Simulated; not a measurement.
Input

```
crystal:
  lattice:
    - [2.7797116547, 0.0, 0.0]
    - [-1.3898558274, 2.4073009082, 0.0]
    - [0.0, 0.0, 9.178694769]
  atoms:
    - { symbol: Pd, position: [0.0, 0.0, 0.0] }
    - { symbol: Pd, position: [0.3693082877, 0.7026416211, 0.25] }
    - { symbol: Pd, position: [0.0, 0.0, 0.5] }
    - { symbol: Pd, position: [0.6666666667, 0.3333333333, 0.75] }
basis:
  ecutwfc: 420
kpoints:
  mp_grid: { grid: [18, 18, 6] }
hamiltonian:
  xc: pbe
scf:
  occupations: { method: gaussian, width: 0.15 }
output:
  forces: true
  stress: true
  eigenvalues: true
  write_density: true
  write_potential: true
  elf: true
  volumetric_format: npy
```

Command:

```sh
dft run input.yaml --threads 1 --pin off --max-ram 2560MiB --backend cpu --events-out ev --progress --plain --runs-dir out
```

Below, planes, directions and counts refer to the conventional cell (a = 2.78 Å, b = 9.18 Å, c = 2.78 Å, α = 90.00°, β = 120.00°, γ = 90.00°).

Space group Pm; a structure from a database of computed crystals, not necessarily the ambient phase; changed on purpose from its base cell (atom 2 (Pd) moved -0.100 A towards its neighbour atom 2 (Pd) at 2.780 A).

All numbers below come from DFT PBE, scalar-relativistic, plane waves, PAW.

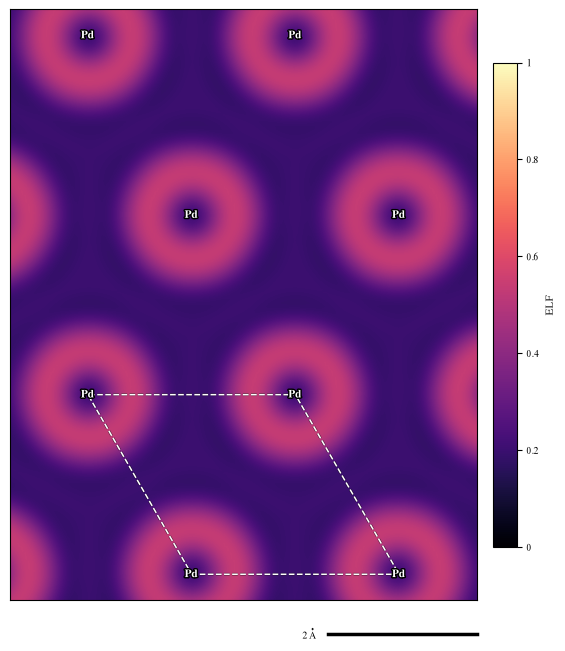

Pd. Electron localisation function on the (010) plane of the conventional cell.

Core electrons are frozen (PAW), and the valence fields are smoothed inside the atomic spheres.

> What do the fields say about this system?

Atoms in the plane: Pd.
Pd–Pd (2.78 Å): the ELF is about 0.20 at the midpoint (no shared electron pair shows on this line).
Pd–Pd (2.78 Å): the ELF is about 0.20 at the midpoint (no localised pair shows between them).
The features right at Pd lie inside the PAW spheres, where the map follows smoothed inner orbitals and isn't to be read closely.

> Does the calculation make it a metal, or give it a gap?

It is gapless in this calculation (a metal or semimetal).

The PBE single point behind this (4 atoms in its input) took 2.6 min of wall time on one thread of Arm Neoverse V2, with a peak memory of 1.2 GiB. The host was shared, and the program was a development build.
